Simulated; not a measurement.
**AlSiH (singlet): correlated methods under varied settings at scale of all distances = 1.326**

Aim: run AlSiH (singlet) at one geometry under a spread of methods and options, and see what each costs and gives.

The runs use an electronic-structure code, Gaussian basis; the settings change from run to run.

20 further runs of the same task are left out: 2 for a mislabelled method, 1 for a known fault of the program, 12 that didn't finish, 5 set aside as unsound or not needed.

**1. The system**

The geometry derives from a PBE0/def2-TZVP stationary point (not a proven minimum). All distances are scaled together.

3 atoms, charge 0, spin multiplicity 1.

Atoms are counted from 1 here; the program's logs count them from 0.

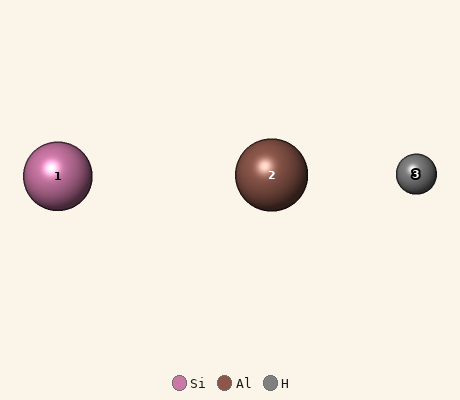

The geometry (silicon pink, aluminium brown, hydrogen grey); atoms are numbered from 1 in the order of the file.

**2. MP2 on RHF/cc-pVDZ**

Contents of in.yaml:

```yaml
crystal:
  periodic: [false, false, false]
  atoms:
    - {symbol: Si, position_ang: [0.000000, 0.000000, 2.785667]}
    - {symbol: Al, position_ang: [0.000000, 0.000000, -0.335477]}
    - {symbol: H, position_ang: [0.000000, 0.000000, -2.450190]}
basis:
  gaussian: {orbitals: cc-pVDZ}
magnetization: {spin_polarized: false}
correlation: {method: mp2, electrons: valence}
output: {forces: true}
```

On the command line:

```sh
$ dft run in.yaml --threads 1 --pin off --events-out ev --progress --plain --max-ram 2393MiB
```

The log of the run:

```text
Functional definition: HF
  name "HF"
  cite "Fock, Z. Phys. 61, 126 (1930) doi:10.1007/BF01340294"
  parent pbe
  exchange = exact_x
  correlation = 0
409 factors; integrals over basis functions are off by at most 1.3e-3 eV
mean field evaluation 1: about -14455.0975 eV, gradient 7.3e0 eV
mean field evaluation 2: about -14455.0979 eV, gradient 7.3e0 eV
mean field evaluation 4: about -14455.6383 eV, gradient 8.5e-1 eV
mean field evaluation 8: about -14455.6532 eV, gradient 5.2e-3 eV
mean field evaluation 16: about -14455.6531 eV, gradient 2.1e-2 eV
mean field evaluation 32: about -14455.1236 eV, gradient 3.8e0 eV
mean field evaluation 64: about -14454.0043 eV, gradient 5.7e0 eV
mean field -14455.65315389 eV, -531.2354550117 hartree, gradient 8.2e-6 eV, S^2 0.000000; 7 other end points of the search recorded, 0 dependent functions left out; unrestricted orbitals would lower it
unrestricted determinant -14456.85649446 eV, -531.2796769623 hartree, S^2 1.0284
10 core orbitals not correlated: weight in the atoms' cores, before any rotation towards them, 1.000 or more for the frozen orbitals, at most 0.000 for the correlated occupied ones
reference -14455.65315389 eV, -531.2354550117 hartree; 4, 4 occupied and 27, 27 virtual orbitals, 409 factors
second order -3.26419730 eV of doubles, -0.00000000 eV of singles
the calculation of the forces begins
Total energy: -14458.91735119 eV, -531.3554120501 hartree
Atom 0 at     0.000000     0.000000     2.785667 Å, force    -0.000000    -0.000000    -1.676710 eV/Å
Atom 1 at     0.000000     0.000000    -0.335477 Å, force    -0.000000     0.000000    -0.745570 eV/Å
Atom 2 at     0.000000     0.000000    -2.450190 Å, force     0.000000    -0.000000     2.422280 eV/Å
Dipole moment:    -0.000000    -0.000000     0.060968 e Å
```

It took 0.87 s on 1 thread of Arm Neoverse V1, shared host.

**3. MRCISD+Q(6,3)/6-31G***

in.yaml, as its differences from that of step 2:

```diff
@@ -7,5 +7,3 @@
 basis:
-  gaussian: {orbitals: cc-pVDZ}
-magnetization: {spin_polarized: false}
-correlation: {method: mp2, electrons: valence}
-output: {forces: true}
+  gaussian: {orbitals: "6-31G*"}
+correlation: {method: fic_mrcisd_q, electrons: outside_noble_gas, active_space: {window: {electrons: 6, orbitals: 3}}}
```

Same command.

The log of the run:

```text
Functional definition: HF
  name "HF"
  cite "Fock, Z. Phys. 61, 126 (1930) doi:10.1007/BF01340294"
  parent pbe
  exchange = exact_x
  correlation = 0
362 factors; integrals over basis functions are off by at most 5.3e-4 eV
mean field evaluation 1: about -14454.1589 eV, gradient 7.2e0 eV
mean field evaluation 2: about -14454.1603 eV, gradient 7.2e0 eV
mean field evaluation 4: about -14454.6905 eV, gradient 8.5e-1 eV
mean field evaluation 8: about -14454.7070 eV, gradient 6.0e-3 eV
mean field evaluation 16: about -14454.7009 eV, gradient 8.0e-1 eV
mean field evaluation 32: about -14452.4895 eV, gradient 5.6e0 eV
mean field evaluation 64: about -14454.3013 eV, gradient 6.7e0 eV
mean field evaluation 96: about -14454.1587 eV, gradient 7.2e0 eV
mean field -14454.70703145 eV, -531.2006856534 hartree, gradient 3.0e-6 eV, S^2 0.000000; 10 other end points of the search recorded, 0 dependent functions left out; unrestricted orbitals would lower it
reference -14454.70703145 eV, -531.2006856534 hartree; 14, 14 occupied and 26, 26 virtual orbitals, 362 factors
state -14454.70703145 eV, -531.2006856534 hartree
contracted CI cycle   1: correlation 0.00000000 eV, 0.0000000000 hartree, residual 1.08e1 eV
contracted CI cycle   2: correlation -3.32305366 eV, -0.1221199695 hartree, residual 2.43e0 eV
contracted CI cycle   3: correlation -3.55506020 eV, -0.1306460525 hartree, residual 1.01e0 eV
contracted CI cycle   4: correlation -3.59864396 eV, -0.1322477264 hartree, residual 4.98e-1 eV
contracted CI cycle   5: correlation -3.61162998 eV, -0.1327249537 hartree, residual 3.01e-1 eV
contracted CI cycle   6: correlation -3.61563109 eV, -0.1328719918 hartree, residual 1.52e-1 eV
contracted CI cycle   7: correlation -3.61651832 eV, -0.1329045968 hartree, residual 7.91e-2 eV
contracted CI cycle   8: correlation -3.61677976 eV, -0.1329142047 hartree, residual 4.74e-2 eV
contracted CI cycle   9: correlation -3.61689229 eV, -0.1329183399 hartree, residual 3.21e-2 eV
contracted CI cycle  10: correlation -3.61693952 eV, -0.1329200757 hartree, residual 2.01e-2 eV
contracted CI cycle  11: correlation -3.61695615 eV, -0.1329206867 hartree, residual 1.11e-2 eV
contracted CI cycle  12: correlation -3.61696066 eV, -0.1329208527 hartree, residual 5.21e-3 eV
contracted CI cycle  13: correlation -3.61696154 eV, -0.1329208848 hartree, residual 2.13e-3 eV
contracted CI cycle  14: correlation -3.61696170 eV, -0.1329208907 hartree, residual 1.05e-3 eV
contracted CI cycle  15: correlation -3.61696174 eV, -0.1329208923 hartree, residual 5.64e-4 eV
state -14454.70703145 eV, -531.2006856534 hartree; corrected -14458.96687935 eV, -531.3572321762 hartree
WARN: 3 active orbitals are nearly empty or full. The corrections depend on them more than the energy does, and are more stable in an active space without them
Total energy: -14458.96687935 eV, -531.3572321762 hartree
```

Run time: 1.5 s. Hardware: 1 thread of Arm Neoverse V1, shared host.

From the report: 1 determinant; active occupations 2.00, 2.00, 2.00. The report marks this result as in doubt.

**4. NEVPT4(SD)(4,2)/6-31G**

Contents of in.yaml:

```yaml
crystal:
  periodic: [false, false, false]
  atoms:
    - {symbol: Si, position_ang: [0.000000, 0.000000, 2.785667]}
    - {symbol: Al, position_ang: [0.000000, 0.000000, -0.335477]}
    - {symbol: H, position_ang: [0.000000, 0.000000, -2.450190]}
basis:
  gaussian: {orbitals: 6-31G}
correlation: {method: fic_nevpt4_sd, electrons: all, active_space: {window: {electrons: 4, orbitals: 2}}}
accuracy: high
```

The command is unchanged.

The log of the run:

```text
Functional definition: HF
  name "HF"
  cite "Fock, Z. Phys. 61, 126 (1930) doi:10.1007/BF01340294"
  parent pbe
  exchange = exact_x
  correlation = 0
564 factors; integrals over basis functions are off by at most 3.0e-9 eV
mean field evaluation 1: about -14453.9813 eV, gradient 6.9e0 eV
mean field evaluation 2: about -14453.9824 eV, gradient 6.9e0 eV
mean field evaluation 4: about -14454.4822 eV, gradient 7.7e-1 eV
mean field evaluation 8: about -14454.4977 eV, gradient 8.0e-3 eV
mean field evaluation 16: about -14454.1819 eV, gradient 5.2e0 eV
mean field evaluation 32: about -14454.4977 eV, gradient 1.9e-4 eV
mean field evaluation 64: about -14454.2049 eV, gradient 5.3e0 eV
mean field -14454.49771128 eV, -531.1929932790 hartree, gradient 2.5e-8 eV, S^2 0.000000; 8 other end points of the search recorded, 0 dependent functions left out; unrestricted orbitals would lower it
reference -14454.49771128 eV, -531.1929932790 hartree; 14, 14 occupied and 14, 14 virtual orbitals, 564 factors
state -14454.49771128 eV, -531.1929932790 hartree
state -14454.49771128 eV, -531.1929932790 hartree; corrected -14457.18721140 eV, -531.2918305855 hartree
WARN: 2 active orbitals are nearly empty or full. The corrections depend on them more than the energy does, and are more stable in an active space without them
Total energy: -14457.18721140 eV, -531.2918305855 hartree
```

It took 1.5 s on 1 thread of Arm Neoverse V1, shared host.

From the report: 1 determinant; active occupations 2.00, 2.00. The report marks this result as in doubt.

**5. CISD/6-31G***

Contents of in.yaml:

```yaml
crystal:
  periodic: [false, false, false]
  atoms:
    - {symbol: Si, position_ang: [0.000000, 0.000000, 2.785667]}
    - {symbol: Al, position_ang: [0.000000, 0.000000, -0.335477]}
    - {symbol: H, position_ang: [0.000000, 0.000000, -2.450190]}
basis:
  gaussian: {orbitals: "6-31G*", fitting: {mean_field: def2-universal-jkfit}}
correlation: {active_space: {ras: {orbitals: [4, 0, 26], electrons: 8, max_holes: 2, max_particles: 2}, fixed_orbitals: true}}
```

Launched as before.

The log of the run:

```text
Functional definition: HF
  name "HF"
  cite "Fock, Z. Phys. 61, 126 (1930) doi:10.1007/BF01340294"
  parent pbe
  exchange = exact_x
  correlation = 0
274 factors; integrals over basis functions are off by at most 1.2e-1 eV
mean field evaluation 1: about -14454.1610 eV, gradient 7.2e0 eV
mean field evaluation 2: about -14454.6284 eV, gradient 2.3e0 eV
mean field evaluation 4: about -14454.7041 eV, gradient 2.9e-1 eV
mean field evaluation 8: about -14453.1457 eV, gradient 5.9e0 eV
mean field evaluation 16: about -14454.7073 eV, gradient 1.3e-3 eV
mean field evaluation 32: about -14447.9468 eV, gradient 1.7e-2 eV
mean field evaluation 64: about -14441.6950 eV, gradient 1.3e1 eV
mean field -14454.70725024 eV, -531.2006936937 hartree, gradient 2.2e-6 eV, S^2 0.000000; 10 other end points of the search recorded, 0 dependent functions left out
reference -14454.70725024 eV, -531.2006936937 hartree; 14, 14 occupied and 26, 26 virtual orbitals, 274 factors
state -14458.32567033 eV, -531.3336681795 hartree
Total energy: -14458.32567033 eV, -531.3336681795 hartree
```

Wall time 0.96 s (1 thread of Arm Neoverse V1, shared host).

From the report: 4,439 determinants.

**6. MP2 on RHF/6-31G**

Contents of in.yaml:

```yaml
crystal:
  periodic: [false, false, false]
  atoms:
    - {symbol: Si, position_ang: [0.000000, 0.000000, 2.785667]}
    - {symbol: Al, position_ang: [0.000000, 0.000000, -0.335477]}
    - {symbol: H, position_ang: [0.000000, 0.000000, -2.450190]}
basis:
  gaussian: {orbitals: 6-31G, fitting: {mean_field: def2-universal-jkfit}}
magnetization: {spin_polarized: false}
correlation: {method: mp2, electrons: all}
```

Same command.

The log of the run:

```text
Functional definition: HF
  name "HF"
  cite "Fock, Z. Phys. 61, 126 (1930) doi:10.1007/BF01340294"
  parent pbe
  exchange = exact_x
  correlation = 0
274 factors; integrals over basis functions are off by at most 1.2e-1 eV
mean field evaluation 1: about -14453.9830 eV, gradient 6.8e0 eV
mean field evaluation 2: about -14454.4260 eV, gradient 2.0e0 eV
mean field evaluation 4: about -14454.4945 eV, gradient 3.0e-1 eV
mean field evaluation 8: about -14453.0385 eV, gradient 5.7e0 eV
mean field evaluation 16: about -14454.4979 eV, gradient 1.6e-3 eV
mean field evaluation 32: about -14454.4977 eV, gradient 1.2e-1 eV
mean field evaluation 64: about -14452.8300 eV, gradient 5.7e0 eV
mean field -14454.49787918 eV, -531.1929994493 hartree, gradient 1.7e-6 eV, S^2 0.000000; 8 other end points of the search recorded, 0 dependent functions left out; unrestricted orbitals would lower it
reference -14454.49787918 eV, -531.1929994493 hartree; 14, 14 occupied and 14, 14 virtual orbitals, 274 factors
second order -1.94995882 eV of doubles, -0.00000000 eV of singles
Total energy: -14456.44783800 eV, -531.2646591142 hartree
```

Run time: 0.3 s. Hardware: 1 thread of Arm Neoverse V1, shared host.

[end of part 1 of 2]
